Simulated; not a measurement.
**BNH (doublet): inputs that go wrong at distance B1–N2 = 2.320 Å**

3 inputs are run for BNH (doublet) as typed; the log has to tell whether the result can be used and what must change.

The runs use an electronic-structure code, Gaussian basis; the settings change from run to run.

24 further runs of the same task are left out: 5 for a known fault of the program, 16 that didn't finish, 3 set aside as unsound or not needed.

## (1) The geometry

The geometry derives from a PBE0/def2-TZVP stationary point (not a proven minimum). One bond is set to the value named and the two fragments are kept rigid.

3 atoms, charge 0, spin multiplicity 2.

Atoms are counted from 1 here; the program's logs count them from 0.

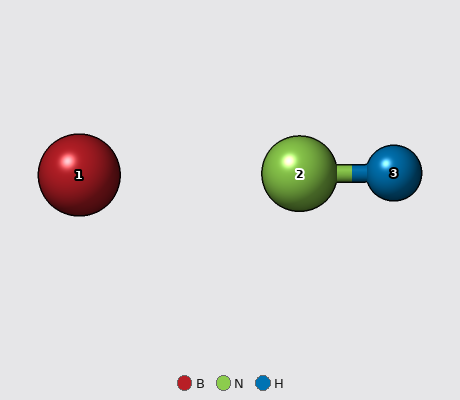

The geometry (boron red, nitrogen green, hydrogen blue); atoms are numbered from 1 in the order of the file.

## (2) Input 1

in.yaml reads:

```yaml
crystal:
  periodic: [false, false, false]
  atoms:
    - {symbol: B, position_ang: [0.000000, 0.000000, 1.877546]}
    - {symbol: N, position_ang: [0.000000, 0.000000, -0.442454]}
    - {symbol: H, position_ang: [0.000000, 0.000000, -1.435093]}
basis:
  gaussian: {orbitals: cc-pVDZ}
magnetization: {spin_polarized: false, initial_magnetization: 1}
correlation: {method: ccsd_t, frozen_orbitals: {B: 0}}
accuracy: high
```

Launch:

```
> dft run in.yaml --threads 1 --pin off --events-out ev --progress --plain --max-ram 2393MiB
```

The program printed:

```text
Functional definition: HF
  name "HF"
  cite "Fock, Z. Phys. 61, 126 (1930) doi:10.1007/BF01340294"
  parent pbe
  exchange = exact_x
  correlation = 0
Error: "frozen_orbitals" has no count for N
```

It took 0.03 s on 1 thread of Arm Neoverse V2, shared host.

What is wrong: The run was refused. The frozen-orbital counts are incomplete or too large. Cure: leave frozen_orbitals out, or give each element a count that its core has.

## (3) Input 2

in.yaml reads:

```yaml
crystal:
  periodic: [false, false, false]
  atoms:
    - {symbol: B, position_ang: [0.000000, 0.000000, 1.877546]}
    - {symbol: N, position_ang: [0.000000, 0.000000, -0.442454]}
    - {symbol: H, position_ang: [0.000000, 0.000000, -1.435093]}
basis:
  gaussian: {orbitals: 6-31G, fitting: {mean_field: def2-universal-jkfit}}
magnetization: {spin_polarized: false, initial_magnetization: 1}
correlation: {active_space: {window: {electrons: 3, orbitals: 3}, states: [{multiplicity: 2, weights: [1, 1, 1, 1, 1, 1, 1, 1, 1, 1, 1, 1, 1, 1, 1, 1, 1, 1, 1, 1, 1, 1, 1, 1, 1, 1, 1, 1, 1, 1]}]}}
```

The command is unchanged.

The program printed:

```text
Functional definition: HF
  name "HF"
  cite "Fock, Z. Phys. 61, 126 (1930) doi:10.1007/BF01340294"
  parent pbe
  exchange = exact_x
  correlation = 0
170 factors; integrals over basis functions are off by at most 2.2e-2 eV
mean field evaluation 1: about -2157.9802 eV, gradient 2.7e1 eV
mean field evaluation 2: about -2149.6240 eV, gradient 5.4e1 eV
mean field evaluation 4: about -2160.2518 eV, gradient 5.3e0 eV
mean field evaluation 8: about -2160.5439 eV, gradient 3.5e-1 eV
mean field evaluation 16: about -2152.6867 eV, gradient 3.2e0 eV
mean field evaluation 32: about -2160.5467 eV, gradient 7.2e-2 eV
mean field evaluation 64: about -2149.8128 eV, gradient 1.6e0 eV
mean field evaluation 96: about -2159.0833 eV, gradient 1.6e1 eV
mean field -2160.54677072 eV, -79.3986293529 hartree, gradient 2.7e-6 eV, S^2 0.750000; 12 other end points of the search recorded, 0 dependent functions left out
reference -2160.54677072 eV, -79.3986293529 hartree; 7, 6 occupied and 13, 14 virtual orbitals, 170 factors
Error: 30 states are sought, and the space of determinants holds 8 states of this symmetry and spin
```

It took 0.21 s on 1 thread of Arm Neoverse V2, shared host.

Diagnosis: The run stopped with an error. The list of states asked for (weights, spin or count) can't be met. To mend it, mend what the message names.

## (4) Input 3

in.yaml reads:

```yaml
crystal:
  periodic: [false, false, false]
  atoms:
    - {symbol: B, position_ang: [0.000000, 0.000000, 1.877546]}
    - {symbol: N, position_ang: [0.000000, 0.000000, -0.442454]}
    - {symbol: H, position_ang: [0.000000, 0.000000, -1.435093]}
basis:
  gaussian: {orbitals: 6-31G}
magnetization: {spin_polarized: false, initial_magnetization: 1}
correlation: {method: sc_nevpt2, electrons: valence, active_space: {window: {electrons: 3, orbitals: 3}, places: [1, 2]}}
```

Launched as before.

The program printed:

```text
Error: invalid value for `correlation.active_space`: name one of window, places and ras
```

It took 0.03 s on 1 thread of Arm Neoverse V2, shared host.

**Diagnosis.** The run was refused. The active space is defined twice. Fix: keep one definition.

## (5) Summary

```csv
input,level,ended,cause,time
1,CCSD(T) on ROHF/cc-pVDZ,refused,the frozen-orbital counts are incomplete or too large,0.03 s
2,"CASSCF(3,3)/6-31G",stopped by an error,"the list of states asked for (weights, spin or count) can't be met",0.21 s
3,"NEVPT2(3,3)/6-31G",refused,the active space is defined twice,0.03 s
```

2 refused, 1 stopped by an error.
